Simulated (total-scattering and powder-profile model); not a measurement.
# Peak widths in the powder pattern of SiO₂: size and strain

SiO₂ (space group P4/nbm, No. 125), with a = 11.781 Å and c = 4.371 Å (computed by DFT). The lines were simulated for Cu Kα₁ radiation with everything equal but the crystallites: large ones, ones of 30 nm and 5 nm, and ones with a microstrain of 0.4 %. The left panel shows the shape that the simulation gives one line, without its neighbours; the right one shows the widths of all lines.

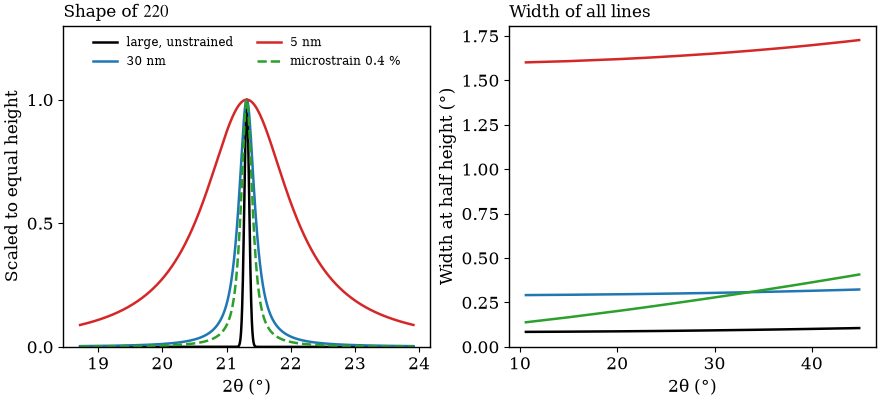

(220) at 21.3° is 0.088° wide for large, unstrained crystallites, which is the instrument's share, and 1.623° for crystallites of 5 nm. Scherrer's formula D = 0.9λ/(β cos θ), with the difference of 1.534° as β, gives 5.3 nm, close to the 5 nm put in. Microstrain, a spread of the lattice constants, broadens lines by 4ε tan θ and so acts most at high angles (0.139° to 0.407° wide over this range at 0.4 %), while the size broadens them by 1/cos θ, nearly evenly at low angles. That difference tells the two apart. SiO₂ normally takes another structure (P3₁21).
